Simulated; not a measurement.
# CaSe (Fm-3m): thermal expansion from first principles, part 3 of 4

Aim: the lattice, expansion, heat capacity and bulk modulus of CaSe as it warms.

Experimental results on record:
- heat capacity C_P per formula unit 48.1 J/mol/K near room temperature (given in “High-Throughput Prediction of Finite-Temperature Properties using the Quasi-Harmonic Approximation”, 2016, arXiv:1603.06924)

DFT LDA, scalar-relativistic, plane waves, PAW.

So far, isothermal bulk modulus at 298 K (GPa): step 5 (phonons on strained cells, cutoff 487.2 eV, k-mesh 8×8×8) 53.8. Also principal linear expansion coefficients at 298 K (× 1e-6/K): step 5 14.5. The relaxed cell has a = 5.791 Å (conventional setting).

The database entry behind the starting cell differs from later determinations by our own check (0.1 to 0.3 % short, probably kX units), so it need not match the best structure at ambient conditions.

## Step 6: The quasi-harmonic study, k-mesh 4×4×4, q-mesh 4×4×4

Thermal expansion follows from how the free energy of the vibrations (and of the electrons in a metal) changes with strain, so the program makes strained cells, their phonons and a fit in one run.

input.yaml

```yaml
crystal:
  lattice:
    - [0.0, 2.8956489103, 2.8956489103]
    - [2.8956489103, 0.0, 2.8956489103]
    - [2.8956489103, 2.8956489103, 0.0]
  atoms:
    - { symbol: Ca, position: [0.0, 0.0, 0.0] }
    - { symbol: Se, position: [0.5, 0.5, 0.5] }
kpoints:
  mp_grid: { grid: [4, 4, 4] }
hamiltonian:
  xc: lda
scf:
  occupations: { method: fixed }
output:
  eigenvalues: true
phonons:
  method: dfpt
  qmesh: [4, 4, 4]
  temperatures: { t_max: 800.0, t_step: 50 }
  thermal_expansion: {}
```

Launch:

```console
$ dft run input.yaml --threads 4 --pin off --max-ram 8192MiB --backend cpu --events-out ev --progress --plain --runs-dir out
```

Numbers of over 12 decimals in the logs are rounded to 6 here.

The log of the run:

```text
[...]
Crystal: 2 atoms, lattice volume = 48.559 Å³
Basis set: ecut = 487.2 eV, 1243 PW (Γ), exchange–correlation on 60×60×60 points (8 copies of the dense FFT grid, shifted against one another)
Bands: 17, of which v1, the nominal top of the filled ones, is band 13 counted from 1 (12 counted from 0)
Symmetry: 48 space group operations
[...]
k-points: 8 of 64
[...]
SCF iter   1: F=—  HF=-7160.072674 eV  |F-HF|=—  |Δ(HF+E_count)|=         —  Δρ=4.91e-3  dr2=5.17e-3  ethr=1.77e-3  ⟨swp⟩=4.1  Hψ=661  notcnv=0  defer=7
[...]
SCF iter   8: F=-7160.071441 eV  HF=-7160.071441 eV  |F-HF|=0.00e0  |Δ(HF+E_count)|=  2.91e-11  Δρ=2.74e-8  dr2=3.39e-13  ethr=1.00e-12  ⟨swp⟩=6.9  Hψ=691  notcnv=0
SCF 1 converged in 8 iterations: F = -7160.071441 eV  dr2 = 3.39e-13
[...]
relax step   1: F+E_penalty+E_count = -7160.07144129 eV  Δ(F+E_penalty+E_count) = +0.000e0 eV  max|allowed force component| = 2.465e-31 eV/Å  Δτ_max = 0.0000 Å  (8 SCF iters, accepted)
SCF converged after 8 iterations
Free energy (F): -7160.071441 eV
[...]
Internal energy: -7160.071441 eV  (E = F + TS)
E sigma→0 (E₀):  -7160.071441 eV
Fermi energy:    7.581500 eV
[...]
--- Stress (GPa, compression-positive) ---
        0.170865      -0.000000       0.000000
        0.000000       0.170865      -0.000000
        0.000000       0.000000       0.170865
  P = ⅓ Tr σ = 0.1709 GPa (1.709 kbar)
--- Band table (eV; the first three rows and the last of 8) ---
  k-point 0: bands = [... 9 lower, -4.5127, 7.5815, 7.5815, 7.5815, 11.0135, 11.0885, 11.0885, 11.0885]
  k-point 1: bands = [... 9 lower, -4.1232, 5.3876, 6.7702, 6.7702, 11.1728, 11.8837, 11.8837, 13.3288]
  k-point 2: bands = [... 9 lower, -3.6820, 3.9905, 6.2150, 6.2150, 12.0481, 13.0595, 13.0634, 13.0634]
  k-point 7: bands = [... 9 lower, -3.7467, 5.4247, 5.4247, 5.7264, 11.8762, 11.8762, 12.8468, 13.4129]
── thermal expansion: 3 new cells, 3 in all ──
thermal expansion: relaxation of cell 2
thermal expansion: relaxation of cell 3
── thermal expansion: 2 new cells, 5 in all ──
thermal expansion: relaxation of cell 4
thermal expansion: lower-state search of cell 4
thermal expansion: phonons of cell 4
thermal expansion: relaxation of cell 5
thermal expansion: phonons of cell 5
── thermal expansion: 5 new cells, 10 in all ──
thermal expansion: relaxation of cell 6
thermal expansion: relaxation of cell 7
thermal expansion: relaxation of cell 8
thermal expansion: relaxation of cell 9
thermal expansion: relaxation of cell 10
thermal expansion: phonons of cell 6
thermal expansion: phonons of cell 7
--- Relaxed structure (1 steps of the walk, 1 accepted, 0 SCFs on fresh bases) ---
  F+E_penalty+E_count = -7160.07144129 eV   max|allowed force component| = 2.465e-31 eV/Å
  atoms:
    - { symbol: Ca, position: [0.0, 0.0, 0.0] }
    - { symbol: Se, position: [0.5, 0.5, 0.5] }
--- Thermal expansion: 10 cells in 3 rounds, 0 GPa ---
  no lower state was reached at cell 4
  without vibrations: a 4.09910, b 4.09910, c 4.09910 Å, V 48.7024 Å³, B 57.41 GPa
  at 0 K: a 4.10623, b 4.10623, c 4.10623 Å, V 48.9570 Å³, B 56.58 GPa
  zero-point expansion: a +0.174, b +0.174, c +0.174, V +0.523 %
[...]
0.00    4.10623    4.10623    4.10623    48.9570 |    0.00    0.00    0.00    0.00 |   29.16 |     0.000     0.000 |    56.58    56.58
   100.00    4.10777    4.10777    4.10777    49.0122 |    9.22    9.22    9.22   27.65 |   38.24 |    33.665    33.538 |    56.10    56.31
   200.00    4.11258    4.11258    4.11258    49.1843 |   13.22   13.22   13.22   39.65 |   41.70 |    45.303    44.791 |    55.00    55.63
   298.15    4.11820    4.11820    4.11820    49.3864 |   14.48   14.48   14.48   43.44 |       - |    48.413    47.512 |    53.83    54.85
   350.00    4.12134    4.12134    4.12134    49.4995 |   14.90   14.90   14.90   44.70 |   44.15 |    49.266    48.157 |    53.20    54.43
   450.00    4.12762    4.12762    4.12762    49.7262 |   15.55   15.55   15.55   46.64 |   45.31 |    50.366    48.843 |    51.96    53.58
   550.00    4.13417    4.13417    4.13417    49.9630 |   16.12   16.12   16.12   48.35 |   46.36 |    51.155    49.194 |    50.69    52.71
   650.00    4.14095    4.14095    4.14095    50.2094 |   16.67   16.67   16.67   50.02 |   47.36 |    51.825    49.396 |    49.38    51.81
   750.00    4.14798    4.14798    4.14798    50.4655 |   17.25   17.25   17.25   51.75 |   48.36 |    52.456    49.523 |    48.05    50.89
   800.00    4.15159    4.15159    4.15159    50.5974 |   17.55   17.55   17.55   52.64 |   48.86 |    52.769    49.569 |    47.37    50.43
[...]
vibrations' free energy: its fit passes through its cells
  the electrons' free energy at temperature is not in it: every band gap is over 0.83 eV
  free energies summed between the sampled wave vectors
[...]
the FFT grids of the static calculations differ: 30 × 30 × 30, 32 × 32 × 32
  band gaps on the cells' k-points are 1.622 to 1.900 eV
```

It took 2.3 min on 4 threads of Arm Neoverse V1, shared host; peak memory 0.54 GiB.

A gap read on the k-mesh alone can miss the band edges.

Numbers from this step:

```yaml
pressure: 0.1709 GPa
gap_on_the_k_mesh: 1.700 eV
volume_expansion_coefficient_at_298_k: 43.45 1e-6/K
c_p_at_298_k: 24.21 J/mol-atom/K
entropy_at_298_k: 34.84 J/mol-atom/K
isothermal_bulk_modulus_at_298_k: 53.83 GPa
grueneisen_parameter_at_298_k: 1.464
volume_at_298_k: 24.69 Å³/atom
principal_linear_expansion_coefficients_at_298_k: 14.48, 14.48, 14.48 1e-6/K
```

Strained cells of the study; zero-point energy where phonons were solved; the pressures are stresses at a fixed cutoff and can carry an offset from the finite basis. Expansion cells, by row:

```
cell  |a| (Å)  |b| (Å)  |c| (Å)  V (Å³/atom)  E - E_lowest (meV/atom)  pressure, compression positive (GPa)  gap (eV)  zero-point energy (meV/atom)
   1    4.095    4.095    4.095        24.28                    0.043                                 0.163       1.7                             -
   2    4.128    4.128    4.128        24.87                    1.885                                -1.158     1.766                             -
   3    4.063    4.063    4.063        23.71                    3.212                                 1.623      1.63                             -
   4    4.099    4.099    4.099        24.36                        0                                -0.019     1.709                         28.85
   5     4.12     4.12     4.12        24.72                    0.996                                -0.851     1.751                         28.17
   6    4.146    4.146    4.146        25.19                    4.895                                 -1.82       1.8                         27.33
   7    4.169    4.169    4.169        25.62                    10.83                                -2.627     1.843                         26.57
   8    4.059    4.059    4.059        23.64                    3.938                                 1.808     1.622                             -
   9    4.079    4.079    4.079        23.99                    0.963                                 0.866     1.666                             -
  10    4.202    4.202    4.202        26.24                    23.04                                -3.673       1.9                             -
```

Quasi-harmonic; a, b, c are the run's own cell vectors. Expansion, by row:

```
T (K)  a (Å)  b (Å)  c (Å)  alpha (deg)  beta (deg)  gamma (deg)  cell volume (Å³/cell)  alpha_a (1e-6/K)  alpha_b (1e-6/K)  alpha_c (1e-6/K)  alpha_V (1e-6/K)  C_P (J/mol-atom/K)  C_V (J/mol-atom/K)  S (J/mol-atom/K)  B_T (GPa)  B_S (GPa)  Grueneisen  extrapolation  fit error (1e-6/K)
    0  4.106  4.106  4.106           60          60           60                  48.96                 0                 0                 0                 0                   0                   0                 0      56.58      56.58           -              0                   0
   50  4.106  4.106  4.106           60          60           60                  48.96              3.35              3.35              3.35             10.05               7.362               7.358             3.065       56.5      56.54       1.138              0                   0
  100  4.108  4.108  4.108           60          60           60                  49.01              9.22              9.22              9.22             27.65               16.83               16.77             11.49       56.1      56.31       1.365              0                   0
  150   4.11   4.11   4.11           60          60           60                  49.09             11.91             11.91             11.91             35.73               20.83               20.67             19.19      55.57      55.99        1.42              0                0.01
  200  4.113  4.113  4.113           60          60           60                  49.18             13.22             13.22             13.22             39.65               22.65                22.4             25.46         55      55.63       1.442              0                0.01
  250  4.115  4.115  4.115           60          60           60                  49.28             13.98             13.98             13.98             41.93               23.63               23.27             30.63      54.41      55.24       1.455              0                0.01
298.1  4.118  4.118  4.118           60          60           60                  49.39             14.48             14.48             14.48             43.44               24.21               23.76             34.84      53.83      54.85       1.464              0                0.01
  300  4.118  4.118  4.118           60          60           60                  49.39              14.5              14.5              14.5             43.49               24.22               23.77             34.99      53.81      54.84       1.464              0                0.01
  350  4.121  4.121  4.121           60          60           60                   49.5              14.9              14.9              14.9              44.7               24.63               24.08             38.76       53.2      54.43       1.472              0                0.01
  400  4.124  4.124  4.124           60          60           60                  49.61             15.24             15.24             15.24             45.72               24.94               24.28             42.07      52.58      54.01       1.479              0                0.01
  450  4.128  4.128  4.128           60          60           60                  49.73             15.55             15.55             15.55             46.64               25.18               24.42             45.02      51.96      53.58       1.486              0                0.01
  500  4.131  4.131  4.131           60          60           60                  49.84             15.84             15.84             15.84             47.51               25.39               24.52             47.69      51.33      53.15       1.492              0                0.01
  550  4.134  4.134  4.134           60          60           60                  49.96             16.12             16.12             16.12             48.35               25.58                24.6             50.12      50.69      52.71       1.499              0                0.01
  600  4.138  4.138  4.138           60          60           60                  50.09              16.4              16.4              16.4             49.19               25.75               24.65             52.35      50.04      52.26       1.506              0                0.01
  650  4.141  4.141  4.141           60          60           60                  50.21             16.67             16.67             16.67             50.02               25.91                24.7             54.41      49.38      51.81       1.512              0                0.01
  700  4.144  4.144  4.144           60          60           60                  50.34             16.96             16.96             16.96             50.87               26.07               24.73             56.34      48.72      51.36       1.519              0                0.02
  750  4.148  4.148  4.148           60          60           60                  50.47             17.25             17.25             17.25             51.75               26.23               24.76             58.15      48.05      50.89       1.526              0                0.02
  800  4.152  4.152  4.152           60          60           60                   50.6             17.55             17.55             17.55             52.64               26.39               24.79             59.84      47.37      50.43       1.533              0                0.03
```

Expansion coefficient against temperature; values in 1e-6/K:

```
temperature (K)  volume  principal 1
              0       0            0
             50    10.1         3.35
            100    27.6         9.22
            150    35.7         11.9
            200    39.6         13.2
            250    41.9         14.0
            298    43.4         14.5
            300    43.5         14.5
            350    44.7         14.9
            400    45.7         15.2
            450    46.6         15.6
            500    47.5         15.8
            550    48.4         16.1
            600    49.2         16.4
            650    50.0         16.7
            700    50.9         17.0
            750    51.8         17.2
            800    52.6         17.6
```

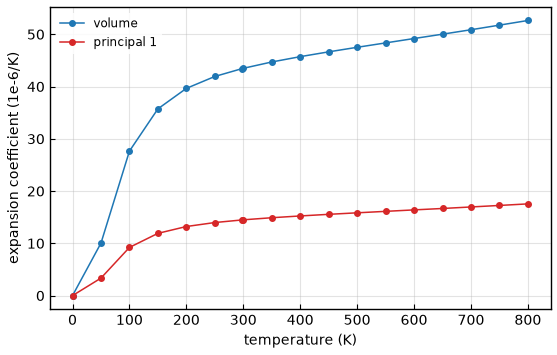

Expansion coefficient, plotted against temperature.

Changing the q-mesh (2×2×2 → 4×4×4) and the k-mesh (8×8×8 → 4×4×4) takes the volume expansion at 298 K from 43.6 to 43.4 × 10⁻⁶/K and B_T from 53.8 to 53.8 GPa.

## Step 7: Relaxing at another setting

The functional, the potentials or the cutoff change, so the crystal is relaxed again at the new setting.

input.yaml, the sections that differ from step 6:

```yaml
kpoints:
  mp_grid: { grid: [8, 8, 8] }
output:
  forces: true
  stress: true
  eigenvalues: true
basis:
  ecutwfc: 320.0
relax:
  adjacent_minimum: "off"
  f_tol: 0.001
  max_steps: 60
  cell: { stress_tol: 0.01 }
# crystal, hamiltonian, scf: as in step 6
# phonons: removed
```

The log of the run:

```text
Warning: basis.ecutwfc = 320 eV is below the records' recommended 420 eV, and the density's cutoff is lower with it unless basis.ecutrho_ratio is high enough to keep the records' density cutoff: compare with a run at a higher cutoff
[...]
Crystal: 2 atoms, lattice volume = 48.559 Å³
Basis set: ecut = 320 eV, 609 PW (Γ)
[...]
k-point 28: bands = [... 9 lower, -3.7627, 5.4176, 5.4176, 5.7188, 11.8824, 11.8824, 12.8556, 13.4221]
--- Relaxed structure (2 steps of the walk, 2 accepted, 1 SCFs on fresh bases) ---
[...]
cell:  # Å, volume = 48.5455 Å³
    - [0, 2.895384, 2.895384]
    - [2.895384, 0, 2.895384]
    - [2.895384, 2.895384, 0]
  atoms:
    - { symbol: Ca, position: [0, 0, 0] }
    - { symbol: Se, position: [0.5, 0.5, 0.5] }
[key lines of the parts left out:]
SCF converged after 6 iterations
Free energy (F): -7160.075590 eV
Fermi energy:    7.570122 eV
P = ⅓ Tr σ = 0.0053 GPa (0.053 kbar)
```

It took 1.1 s on 4 threads; peak memory 0.3 GiB.

Little changed from the start: no atom moved by 0.005 Å and no cell edge by 0.1 %.

Numbers from this step:

```
pressure          : 0.005330 GPa
gap on the k-mesh : 1.719 eV
volume per atom   : 24.27 Å³
```

The residual pressure is 0.0053 GPa, small enough for phonons.

## Step 8: Phonons on strained cells, cutoff 320 eV, q-mesh 4×4×4

Thermal expansion follows from how the free energy of the vibrations (and of the electrons in a metal) changes with strain, so the program makes strained cells, their phonons and a fit in one run.

input.yaml, the sections that differ from step 7:

```yaml
crystal:
  lattice:
    - [0.0, 2.895384249, 2.895384249]
    - [2.895384249, 0.0, 2.895384249]
    - [2.895384249, 2.895384249, 0.0]
  atoms:
    - { symbol: Ca, position: [0.0, 0.0, 0.0] }
    - { symbol: Se, position: [0.5, 0.5, 0.5] }
output:
  eigenvalues: true
phonons:
  method: dfpt
  qmesh: [4, 4, 4]
  temperatures: { t_max: 800.0, t_step: 50 }
  thermal_expansion: {}
# kpoints, hamiltonian, scf, basis: as in step 7
# relax: removed
```

The log of the run:

```text
[...]
Warning: basis.ecutrho_ratio = 4 (ecutrho = 1280 eV) is below the records' recommended 1680 eV
[...]
Crystal: 2 atoms, lattice volume = 48.545 Å³
Basis set: ecut = 320 eV, 609 PW (Γ), exchange–correlation on 48×48×48 points (8 copies of the dense FFT grid, shifted against one another)
[...]
vibrations' free energy: its fit passes through its cells
  the electrons' free energy at temperature is not in it: every band gap is over 0.83 eV
  free energies summed between the sampled wave vectors
[...]
the FFT grids of the static calculations differ: 24 × 24 × 24, 25 × 25 × 25
  band gaps on the cells' k-points are 1.632 to 1.910 eV
[key lines of the parts left out:]
SCF converged after 8 iterations
Free energy (F): -7160.075592 eV
Fermi energy:    7.570122 eV
P = ⅓ Tr σ = 0.0053 GPa (0.053 kbar)
```

The job ended after 5.9 min (4 threads; peak memory 1 GiB).

Changing the k-mesh (4×4×4 → 8×8×8) and the cutoff (487.2 → 320 eV) takes the volume expansion at 298 K from 43.4 to 43.6 × 10⁻⁶/K and B_T from 53.8 to 53.9 GPa.

## Step 9: Phonons on strained cells, cutoff 487.2 eV, k-mesh 8×8×8 (run 2)

Thermal expansion follows from how the free energy of the vibrations (and of the electrons in a metal) changes with strain, so the program makes strained cells, their phonons and a fit in one run.

input.yaml, the sections that differ from step 8:

```yaml
crystal:
  lattice:
    - [0.0, 2.8956489103, 2.8956489103]
    - [2.8956489103, 0.0, 2.8956489103]
    - [2.8956489103, 2.8956489103, 0.0]
  atoms:
    - { symbol: Ca, position: [0.0, 0.0, 0.0] }
    - { symbol: Se, position: [0.5, 0.5, 0.5] }
phonons:
  method: fd
  qmesh: [2, 2, 2]
  temperatures: { t_max: 800.0, t_step: 50 }
  thermal_expansion: {}
# kpoints, hamiltonian, scf, output: as in step 8
# basis: removed
```

The log of the run:

```text
[...]
Crystal: 2 atoms, lattice volume = 48.559 Å³
Basis set: ecut = 487.2 eV, 1243 PW (Γ)
Bands: 17, of which v1, the nominal top of the filled ones, is band 13 counted from 1 (12 counted from 0)
Symmetry: 48 space group operations
[...]
k-points: 29 of 512
[...]
vibrations' free energy: its fit passes through its cells
  the electrons' free energy at temperature is not in it: every band gap is over 0.83 eV
  free energies summed between the sampled wave vectors
[...]
the FFT grids of the static calculations differ: 30 × 30 × 30, 32 × 32 × 32
  band gaps on the cells' k-points are 1.628 to 1.907 eV
[...]
[key lines of the parts left out:]
SCF converged after 8 iterations
Free energy (F): -7160.092651 eV
Fermi energy:    7.566959 eV
P = ⅓ Tr σ = -0.0070 GPa (-0.070 kbar)
```

Run time: 2.4 min. Hardware: 4 threads; peak memory 0.68 GiB; 9 min of CPU time.

Changing the q-mesh (4×4×4 → 2×2×2), the cutoff (320 → 487.2 eV) and the phonon method (dfpt → fd) takes the volume expansion at 298 K from 43.6 to 43.6 × 10⁻⁶/K and B_T from 53.9 to 53.8 GPa.

(Part 3 of 4 ends here.)

[Logs are printed without paths, hosts, clocks, repeated set-up lines and the standing remarks that a program may print on its own settings, such as how far it seeks lower states.]

[Hosts, paths, dates, database ids (printed as entryN), source tags and the programs' standing remarks are cut or masked in the printed files.]

[A step with changed settings may run another functional than the one named; its input shows which.]
